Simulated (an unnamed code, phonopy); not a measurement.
# How Au (Gold, Fm-3m) expands on warming, part 2 of 4

Wanted: α(T), C_P(T) and B(T) of Au (Gold) in the quasi-harmonic approximation.

Measurements to reproduce:
- volume expansion coefficient 42.8 1e-6/K near room temperature (given in “The thermal expansion of gold: point defect concentrations and pre-melting in a face-centred cubic metal”, 2018, pmc:5884389)

unnamed code; DFT LDA, scalar-relativistic, plane waves, PAW (the session's first sound run).

So far. Step 2 (A first coarse run): The start is under -2.1 GPa at this level and looks like a metal on this mesh. Step 4 (Relaxing to small residual forces and stress): The residual pressure is -1.3e-4 GPa, small enough for phonons.

The database entry behind the starting cell differs from later determinations by our own check (0.1 to 0.3 % short, probably kX units), so it need not match the best structure at ambient conditions.

## Step 5: Phonons on strained cells, functional LDA, q-mesh 2×2×2

The study relaxes the crystal at several strains, solves the phonons on some of them and minimises the free energy at each temperature (static energy, vibrations, the electrons in a metal, and PV under a set pressure); the q-mesh sets how far the force constants reach.

input.yaml

```yaml
crystal:
  lattice:
    - [0.0, 2.0240522052, 2.0240522052]
    - [2.0240522052, 0.0, 2.0240522052]
    - [2.0240522052, 2.0240522052, 0.0]
  atoms:
    - { symbol: Au, position: [0.0, 0.0, 0.0] }
kpoints:
  mp_grid: { grid: [20, 20, 20] }
hamiltonian:
  xc: lda
scf:
  occupations: { method: methfessel_paxton, width: 0.2 }
  lower_state_search: "off"
output:
  eigenvalues: true
phonons:
  method: dfpt
  qmesh: [2, 2, 2]
  temperatures: { t_max: 1200.0, t_step: 50 }
  thermal_expansion: {}
```

The run is started by

```bash
$ dft run input.yaml --threads 8 --pin off --max-ram 16384MiB --backend cpu --events-out ev --progress --plain --runs-dir out
```

Numbers of over 12 decimals in the logs are rounded to 6 here.

The program printed:

```text
[...]
Crystal: 1 atoms, lattice volume = 16.584 Å³
Basis set: ecut = 487.2 eV, 411 PW (Γ), exchange–correlation on 48×48×48 points (8 copies of the dense FFT grid, shifted against one another)
Bands: 14, of which v1, the nominal top of the filled ones, is band 10 counted from 1 (9 counted from 0)
Symmetry: 48 space group operations
[...]
k-points: 256 of 8000
[...]
SCF iter   1: F=—  HF=-12864.957067 eV  |F-HF|=—  |Δ(HF+E_count)|=         —  Δρ=7.84e-3  dr2=6.35e-3  ethr=1.77e-3  ⟨swp⟩=4.2  Hψ=17073  notcnv=0
[...]
SCF iter   6: F=-12864.955104 eV  HF=-12864.955104 eV  |F-HF|=7.28e-12  |Δ(HF+E_count)|=  9.46e-11  S|Δr|=    0.00e0  Δρ=2.90e-7  dr2=8.77e-12  ethr=1.00e-12  ⟨swp⟩=5.1  Hψ=17949  notcnv=0
SCF 1 converged in 6 iterations: F = -12864.955104 eV  dr2 = 8.77e-12
[...]
relax step   1: F+E_penalty+E_count = -12864.95510352 eV  Δ(F+E_penalty+E_count) = +0.000e0 eV  max|allowed force component| = 0.000e0 eV/Å  Δτ_max = 0.0000 Å  (6 SCF iters, accepted)
SCF converged after 6 iterations
[...]
Free energy (F): -12864.955104 eV
[...]
Internal energy: -12864.955230 eV  (E = F + TS)
E sigma→0 (E₀):  -12864.955135 eV
Entropy (-TS):   0.000127 eV (0.127 meV/atom)
Fermi energy:    20.990856 eV
[...]
--- Stress (GPa, compression-positive) ---
       -0.006342       0.000000      -0.000000
       -0.000000      -0.006342      -0.000000
        0.000000       0.000000      -0.006342
  P = ⅓ Tr σ = -0.0063 GPa (-0.063 kbar)
--- Band table (eV; the first three rows and the last of 256) ---
  k-point 0: bands = [... 6 lower, 16.1838, 16.1838, 17.8001, 17.8001, 35.4561, 39.5458, 39.5458, 39.5458]
  k-point 1: bands = [... 6 lower, 16.2159, 16.2159, 17.7849, 17.7849, 35.5685, 38.9715, 39.6576, 39.6576]
  k-point 2: bands = [... 6 lower, 16.3025, 16.3025, 17.7505, 17.7505, 35.8567, 37.7053, 39.9794, 39.9794]
  k-point 255: bands = [... 6 lower, 15.6810, 17.6205, 19.4115, 25.7789, 27.3714, 27.3714, 30.6327, 43.7369]
── thermal expansion: 3 new cells, 3 in all ──
thermal expansion: relaxation of cell 2
thermal expansion: relaxation of cell 3
── thermal expansion: 2 new cells, 5 in all ──
thermal expansion: relaxation of cell 4
thermal expansion: electrons of cell 4
thermal expansion: phonons of cell 4
thermal expansion: relaxation of cell 5
thermal expansion: electrons of cell 1
thermal expansion: electrons of cell 2
thermal expansion: electrons of cell 3
thermal expansion: electrons of cell 5
thermal expansion: phonons of cell 5
── thermal expansion: 6 new cells, 11 in all ──
thermal expansion: relaxation of cell 6
thermal expansion: relaxation of cell 7
thermal expansion: relaxation of cell 8
thermal expansion: relaxation of cell 9
thermal expansion: relaxation of cell 10
thermal expansion: relaxation of cell 11
thermal expansion: electrons of cell 6
thermal expansion: electrons of cell 7
thermal expansion: electrons of cell 8
thermal expansion: electrons of cell 9
thermal expansion: electrons of cell 10
thermal expansion: electrons of cell 11
thermal expansion: phonons of cell 6
thermal expansion: phonons of cell 7
thermal expansion: phonons of cell 8
--- Relaxed structure (1 steps of the walk, 1 accepted, 0 SCFs on fresh bases) ---
  F+E_penalty+E_count = -12864.95510352 eV   max|allowed force component| = 0.000e0 eV/Å
  atoms:
    - { symbol: Au, position: [0.0, 0.0, 0.0] }
--- Thermal expansion: 11 cells in 3 rounds, 0 GPa ---
  no lower state was looked for at cell 4: scf.lower_state_search: off
  without vibrations: a 2.86241, b 2.86241, c 2.86241 Å, V 16.5837 Å³, B 193.43 GPa
  at 0 K: a 2.86496, b 2.86496, c 2.86496 Å, V 16.6280 Å³, B 191.33 GPa
  zero-point expansion: a +0.089, b +0.089, c +0.089, V +0.267 %
      T/K        a/Å        b/Å        c/Å       V/Å³ | expansion of a, b, c, V (1e-6/K)   | that of V in the mean from 25 °C | C_P, C_V (J/mol K of the cell) | B_T, B_S (GPa)
     0.00    2.86496    2.86496    2.86496    16.6280 |    0.00    0.00    0.00    0.00 |   32.01 |     0.000     0.000 |   191.33   191.33
   150.00    2.86847    2.86847    2.86847    16.6892 |   12.46   12.46   12.46   37.39 |   39.80 |    23.633    23.242 |   185.39   188.50
   298.15    2.87413    2.87413    2.87413    16.7882 |   13.95   13.95   13.95   41.85 |       - |    25.614    24.680 |   177.01   183.71
   400.00    2.87833    2.87833    2.87833    16.8618 |   14.70   14.70   14.70   44.09 |   43.07 |    26.307    24.958 |   170.83   180.06
   550.00    2.88493    2.88493    2.88493    16.9781 |   15.88   15.88   15.88   47.64 |   44.92 |    27.239    25.184 |   161.06   174.20
   700.00    2.89211    2.89211    2.89211    17.1052 |   17.31   17.31   17.31   51.94 |   46.99 |    28.265    25.339 |   150.40   167.76
   850.00    2.90001    2.90001    2.90001    17.2458 |   19.15   19.15   19.15   57.46 |   49.39 |    29.512    25.471 |   138.69   160.69
  1000.00    2.90886    2.90886    2.90886    17.4042 |   21.63   21.63   21.63   64.88 |   52.28 |    31.138    25.592 |   125.69   152.92
  1150.00    2.91904    2.91904    2.91904    17.5876 |   25.18   25.18   25.18   75.53 |   55.90 |    33.426    25.710 |   111.03   144.35
  1200.00    2.92283    2.92283    2.92283    17.6561 |   26.74   26.74   26.74   80.22 |   57.33 |    34.426    25.749 |   105.67   141.28
  the static fit leaves 0.004 meV an atom of the energies and, of the stresses, 0.001 GPa of each cell's largest along a strain (root mean squares over the cells), whose Pulay part it has at -0.018 GPa
  vibrations' free energy: its fit leaves 0.0027 meV an atom at the most
  the electrons' free energy at temperature is in it; its fit leaves 0.0001 meV an atom at the most
  free energies summed between the sampled wave vectors
  estimated error of the fitted expansion in any direction: up to 0.550e-6/K, at 1200 K (an estimate, not a bound: it was exceeded on models of known expansion)
  by sums over the sampled wave vectors an expansion of the volume parts by up to 20.90e-6/K
  by a static energy of one degree less an expansion of the volume parts by up to 0.28e-6/K
```

Elapsed: 3 min, on 8 threads of Arm Neoverse V1, shared host; peak memory 1.5 GiB; 20 min of CPU time.

This step gave:

- pressure: -0.006342 GPa
- volume expansion coefficient at 298 K: 41.85 1e-6/K
- C_P at 298 K: 25.61 J/mol-atom/K
- entropy at 298 K: 47.21 J/mol-atom/K
- isothermal bulk modulus at 298 K: 177.0 GPa
- Grüneisen parameter at 298 K: 3.035
- volume at 298 K: 16.79 Å³/atom
- principal linear expansion coefficients at 298 K: 13.95, 13.95, 13.95 1e-6/K

Strained cells of the study; zero-point energy where phonons were solved; the pressures are stresses at a fixed cutoff and can carry an offset from the finite basis. Expansion cells, by row:

| cell | \|a\| (Å) | \|b\| (Å) | \|c\| (Å) | V (Å³/atom) | E - E_lowest (meV/atom) | pressure, compression positive (GPa) | gap (eV) | zero-point energy (meV/atom) |
| --- | --- | --- | --- | --- | --- | --- | --- | --- |
| 1 | 2.862 | 2.862 | 2.862 | 16.58 | 0 | -0.024 | - | - |
| 2 | 2.885 | 2.885 | 2.885 | 16.99 | 5.565 | -4.345 | - | - |
| 3 | 2.84 | 2.84 | 2.84 | 16.19 | 5.863 | 4.917 | - | - |
| 4 | 2.863 | 2.863 | 2.863 | 16.59 | 0.001 | -0.084 | - | 17.88 |
| 5 | 2.877 | 2.877 | 2.877 | 16.84 | 2.297 | -2.853 | - | 17.09 |
| 6 | 2.897 | 2.897 | 2.897 | 17.2 | 12.68 | -6.37 | - | 15.98 |
| 7 | 2.915 | 2.915 | 2.915 | 17.51 | 27.75 | -9.045 | - | 15.03 |
| 8 | 2.932 | 2.932 | 2.932 | 17.83 | 48.11 | -11.43 | - | 14.08 |
| 9 | 2.834 | 2.834 | 2.834 | 16.1 | 9.07 | 6.196 | - | - |
| 10 | 2.849 | 2.849 | 2.849 | 16.34 | 2.168 | 2.927 | - | - |
| 11 | 2.956 | 2.956 | 2.956 | 18.26 | 82.68 | -14.2 | - | - |

Quasi-harmonic; a, b, c are the run's own cell vectors. Expansion, by row:

| T (K) | a (Å) | b (Å) | c (Å) | alpha (deg) | beta (deg) | gamma (deg) | cell volume (Å³/cell) | alpha_a (1e-6/K) | alpha_b (1e-6/K) | alpha_c (1e-6/K) | alpha_V (1e-6/K) | C_P (J/mol-atom/K) | C_V (J/mol-atom/K) | S (J/mol-atom/K) | B_T (GPa) | B_S (GPa) | Grueneisen | extrapolation | fit error (1e-6/K) |
| --- | --- | --- | --- | --- | --- | --- | --- | --- | --- | --- | --- | --- | --- | --- | --- | --- | --- | --- | --- |
| 0 | 2.865 | 2.865 | 2.865 | 60 | 60 | 60 | 16.63 | 0 | 0 | 0 | 0 | 0 | 0 | 0 | 191.3 | 191.3 | - | 0 | 0 |
| 50 | 2.865 | 2.865 | 2.865 | 60 | 60 | 60 | 16.64 | 7.31 | 7.31 | 7.31 | 21.93 | 14.13 | 14.08 | 8.456 | 190.4 | 191 | 2.971 | 0 | 0.03 |
| 100 | 2.867 | 2.867 | 2.867 | 60 | 60 | 60 | 16.66 | 11.19 | 11.19 | 11.19 | 33.58 | 21.43 | 21.22 | 21.05 | 188 | 189.9 | 2.986 | 0 | 0.02 |
| 150 | 2.868 | 2.868 | 2.868 | 60 | 60 | 60 | 16.69 | 12.46 | 12.46 | 12.46 | 37.39 | 23.63 | 23.24 | 30.23 | 185.4 | 188.5 | 2.997 | 0 | 0.02 |
| 200 | 2.87 | 2.87 | 2.87 | 60 | 60 | 60 | 16.72 | 13.12 | 13.12 | 13.12 | 39.35 | 24.62 | 24.05 | 37.17 | 182.6 | 187 | 3.009 | 0 | 0.03 |
| 250 | 2.872 | 2.872 | 2.872 | 60 | 60 | 60 | 16.75 | 13.57 | 13.57 | 13.57 | 40.72 | 25.2 | 24.45 | 42.73 | 179.8 | 185.3 | 3.022 | 0 | 0.03 |
| 298.1 | 2.874 | 2.874 | 2.874 | 60 | 60 | 60 | 16.79 | 13.95 | 13.95 | 13.95 | 41.85 | 25.61 | 24.68 | 47.21 | 177 | 183.7 | 3.035 | 0 | 0.04 |
| 300 | 2.874 | 2.874 | 2.874 | 60 | 60 | 60 | 16.79 | 13.96 | 13.96 | 13.96 | 41.89 | 25.63 | 24.69 | 47.37 | 176.9 | 183.7 | 3.035 | 0 | 0.04 |
| 350 | 2.876 | 2.876 | 2.876 | 60 | 60 | 60 | 16.83 | 14.33 | 14.33 | 14.33 | 42.99 | 25.98 | 24.84 | 51.35 | 173.9 | 181.9 | 3.049 | 0 | 0.04 |
| 400 | 2.878 | 2.878 | 2.878 | 60 | 60 | 60 | 16.86 | 14.7 | 14.7 | 14.7 | 44.09 | 26.31 | 24.96 | 54.84 | 170.8 | 180.1 | 3.064 | 0 | 0.04 |
| 450 | 2.88 | 2.88 | 2.88 | 60 | 60 | 60 | 16.9 | 15.07 | 15.07 | 15.07 | 45.22 | 26.62 | 25.05 | 57.95 | 167.7 | 178.2 | 3.08 | 0 | 0.03 |
| 500 | 2.883 | 2.883 | 2.883 | 60 | 60 | 60 | 16.94 | 15.46 | 15.46 | 15.46 | 46.39 | 26.93 | 25.12 | 60.77 | 164.4 | 176.2 | 3.097 | 0 | 0.02 |
| 550 | 2.885 | 2.885 | 2.885 | 60 | 60 | 60 | 16.98 | 15.88 | 15.88 | 15.88 | 47.64 | 27.24 | 25.18 | 63.35 | 161.1 | 174.2 | 3.115 | 0 | 0.02 |
| 600 | 2.887 | 2.887 | 2.887 | 60 | 60 | 60 | 17.02 | 16.32 | 16.32 | 16.32 | 48.97 | 27.56 | 25.24 | 65.74 | 157.6 | 172.1 | 3.134 | 0 | 0.03 |
| 650 | 2.89 | 2.89 | 2.89 | 60 | 60 | 60 | 17.06 | 16.8 | 16.8 | 16.8 | 50.4 | 27.9 | 25.29 | 67.96 | 154.1 | 170 | 3.154 | 0 | 0.05 |
| 700 | 2.892 | 2.892 | 2.892 | 60 | 60 | 60 | 17.11 | 17.31 | 17.31 | 17.31 | 51.94 | 28.27 | 25.34 | 70.04 | 150.4 | 167.8 | 3.176 | 0 | 0.06 |
| 750 | 2.895 | 2.895 | 2.895 | 60 | 60 | 60 | 17.15 | 17.87 | 17.87 | 17.87 | 53.62 | 28.65 | 25.39 | 72 | 146.6 | 165.5 | 3.199 | 0 | 0.08 |
| 800 | 2.897 | 2.897 | 2.897 | 60 | 60 | 60 | 17.2 | 18.48 | 18.48 | 18.48 | 55.45 | 29.06 | 25.43 | 73.86 | 142.7 | 163.1 | 3.223 | 0 | 0.1 |
| 850 | 2.9 | 2.9 | 2.9 | 60 | 60 | 60 | 17.25 | 19.15 | 19.15 | 19.15 | 57.46 | 29.51 | 25.47 | 75.64 | 138.7 | 160.7 | 3.249 | 0 | 0.11 |
| 900 | 2.903 | 2.903 | 2.903 | 60 | 60 | 60 | 17.3 | 19.89 | 19.89 | 19.89 | 59.67 | 30 | 25.51 | 77.34 | 134.5 | 158.2 | 3.277 | 0 | 0.13 |
| 950 | 2.906 | 2.906 | 2.906 | 60 | 60 | 60 | 17.35 | 20.71 | 20.71 | 20.71 | 62.13 | 30.54 | 25.55 | 78.98 | 130.2 | 155.6 | 3.307 | 0 | 0.13 |
| 1000 | 2.909 | 2.909 | 2.909 | 60 | 60 | 60 | 17.4 | 21.63 | 21.63 | 21.63 | 64.88 | 31.14 | 25.59 | 80.56 | 125.7 | 152.9 | 3.34 | 0 | 0.11 |
| 1050 | 2.912 | 2.912 | 2.912 | 60 | 60 | 60 | 17.46 | 22.66 | 22.66 | 22.66 | 67.98 | 31.81 | 25.63 | 82.09 | 121 | 150.2 | 3.375 | 0 | 0.06 |
| 1100 | 2.915 | 2.915 | 2.915 | 60 | 60 | 60 | 17.52 | 23.83 | 23.83 | 23.83 | 71.5 | 32.56 | 25.67 | 83.59 | 116.1 | 147.3 | 3.413 | 0 | 0.08 |
| 1150 | 2.919 | 2.919 | 2.919 | 60 | 60 | 60 | 17.59 | 25.18 | 25.18 | 25.18 | 75.53 | 33.43 | 25.71 | 85.06 | 111 | 144.3 | 3.455 | 0 | 0.25 |
| 1200 | 2.923 | 2.923 | 2.923 | 60 | 60 | 60 | 17.66 | 26.74 | 26.74 | 26.74 | 80.22 | 34.43 | 25.75 | 86.5 | 105.7 | 141.3 | 3.501 | 0 | 0.55 |

Expansion coefficient against temperature; values in 1e-6/K:

| temperature (K) | volume | principal 1 |
| --- | --- | --- |
| 0 | 0 | 0 |
| 150 | 37.4 | 12.5 |
| 298 | 41.9 | 13.9 |
| 350 | 43.0 | 14.3 |
| 500 | 46.4 | 15.5 |
| 650 | 50.4 | 16.8 |
| 800 | 55.5 | 18.5 |
| 900 | 59.7 | 19.9 |
| 1050 | 68.0 | 22.7 |
| 1200 | 80.2 | 26.7 |

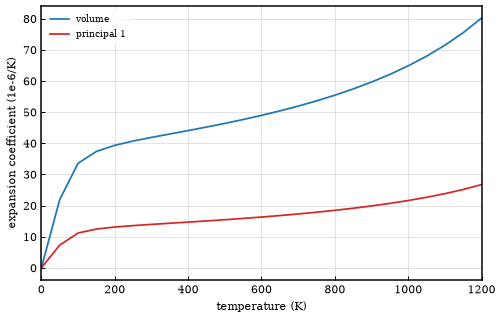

Expansion coefficient, plotted against temperature.

At 298 K the volume expansion is 41.9 × 10⁻⁶/K and B_T is 177 GPa. The q-mesh is coarse, so this is a first estimate. The program raised the cutoff to 487.2 eV by itself: with no cutoff typed, the study takes about 1.16 times the default for its relaxations and scales it with the volume for the phonons.

## Step 6: Free-energy fit

This step: DFT LDA, scalar-relativistic, plane waves, PAW (phonopy 4.10.0).

Numbers from this step:

| Quantity | Value |
| --- | --- |
| volume expansion coefficient at 300 K | 41.79 1e-6/K |
| isothermal bulk modulus at 300 K | 177.3 GPa |
| C_P at 300 K | 25.73 J/mol-atom/K |
| Grüneisen parameter at 300 K | 3.059 |

The energy (each curve on its own zero) by volume; values in meV/atom:

| volume (Å³/atom) | static | F at 0 K | F at 300 K | F at 1200 K |
| --- | --- | --- | --- | --- |
| 16.589 | 0 | 1.87 | 8.97 | 35.4 |
| 16.840 | 2.3 | 3.37 | 7.69 | 23.6 |
| 17.198 | 12.7 | 12.7 | 12.8 | 13.2 |
| 17.511 | 27.8 | 26.8 | 23.1 | 9.25 |
| 17.829 | 48.1 | 46.2 | 38.3 | 9.38 |

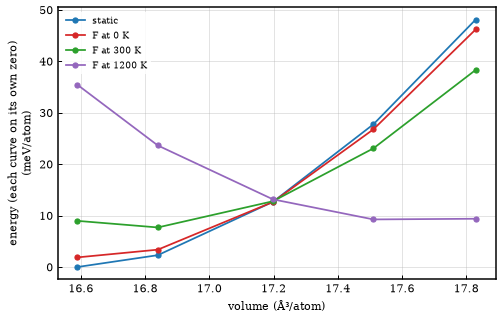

Energy (each curve on its own zero), plotted against volume.

Phonopy-qha, vinet fit of F(V) at each temperature. Qha vinet, by row:

| T (K) | fitted volume (Å³/atom) | alpha_V (1e-6/K) | B_T (GPa) | C_P (J/mol-atom/K) | Grueneisen |
| --- | --- | --- | --- | --- | --- |
| 100 | 16.66 | 32.32 | 188.5 | 21.63 | 2.89 |
| 150 | 16.69 | 37.02 | 185.8 | 23.91 | 2.988 |
| 200 | 16.72 | 39.17 | 183.1 | 24.81 | 3.019 |
| 250 | 16.75 | 40.6 | 180.2 | 25.34 | 3.04 |
| 300 | 16.79 | 41.79 | 177.3 | 25.73 | 3.059 |
| 350 | 16.83 | 42.9 | 174.2 | 26.06 | 3.078 |
| 400 | 16.86 | 44.01 | 171.1 | 26.36 | 3.097 |
| 450 | 16.9 | 45.15 | 167.9 | 26.66 | 3.117 |
| 500 | 16.94 | 46.34 | 164.6 | 26.96 | 3.139 |
| 550 | 16.98 | 47.61 | 161.2 | 27.27 | 3.161 |
| 600 | 17.02 | 48.96 | 157.6 | 27.59 | 3.185 |
| 650 | 17.06 | 50.41 | 154 | 27.93 | 3.21 |
| 700 | 17.1 | 51.99 | 150.3 | 28.29 | 3.237 |
| 750 | 17.15 | 53.7 | 146.5 | 28.67 | 3.265 |
| 800 | 17.2 | 55.57 | 142.5 | 29.09 | 3.295 |
| 850 | 17.25 | 57.61 | 138.4 | 29.54 | 3.327 |
| 900 | 17.3 | 59.86 | 134.2 | 30.03 | 3.361 |
| 950 | 17.35 | 62.35 | 129.9 | 30.57 | 3.398 |
| 1000 | 17.4 | 65.11 | 125.4 | 31.17 | 3.437 |
| 1050 | 17.46 | 68.19 | 120.8 | 31.84 | 3.478 |
| 1100 | 17.52 | 71.64 | 116.1 | 32.59 | 3.523 |
| 1150 | 17.59 | 75.55 | 111.2 | 33.44 | 3.571 |

Table of volume expansion coefficient by temperature; values in 1e-6/K:

| temperature (K) | phonopy-qha, Vinet | unnamed code's own study |
| --- | --- | --- |
| 100 | 32.3 | 33.6 |
| 150 | 37.0 | 37.4 |
| 200 | 39.2 | 39.4 |
| 250 | 40.6 | 40.7 |
| 300 | 41.8 | 41.9 |
| 350 | 42.9 | 43.0 |
| 400 | 44.0 | 44.1 |
| 450 | 45.1 | 45.2 |
| 500 | 46.3 | 46.4 |
| 550 | 47.6 | 47.6 |
| 600 | 49.0 | 49.0 |
| 650 | 50.4 | 50.4 |
| 700 | 52.0 | 51.9 |
| 750 | 53.7 | 53.6 |
| 800 | 55.6 | 55.5 |
| 850 | 57.6 | 57.5 |
| 900 | 59.9 | 59.7 |
| 950 | 62.4 | 62.1 |
| 1000 | 65.1 | 64.9 |
| 1050 | 68.2 | 68.0 |
| 1100 | 71.6 | 71.5 |
| 1150 | 75.5 | 75.5 |

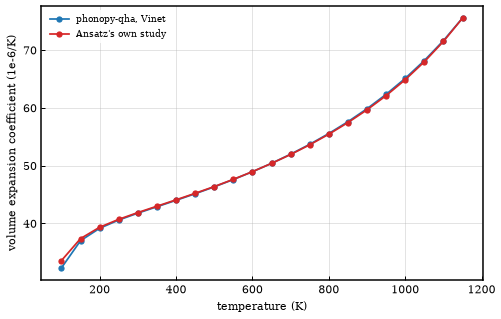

Volume expansion coefficient against temperature.

The fit gives a volume expansion of 41.8 × 10⁻⁶/K at 300 K, against 41.9 at 298 K from the study itself, whose static fit uses more cells.

(Part 2 of 4 ends here.)

[Logs are printed without paths, hosts, clocks, repeated set-up lines and the standing remarks that a program may print on its own settings, such as how far it seeks lower states.]

[Hosts, paths, dates, database ids (printed as entryN), source tags and the programs' standing remarks are cut or masked in the printed files.]

[A step with changed settings may run another functional than the one named; its input shows which.]
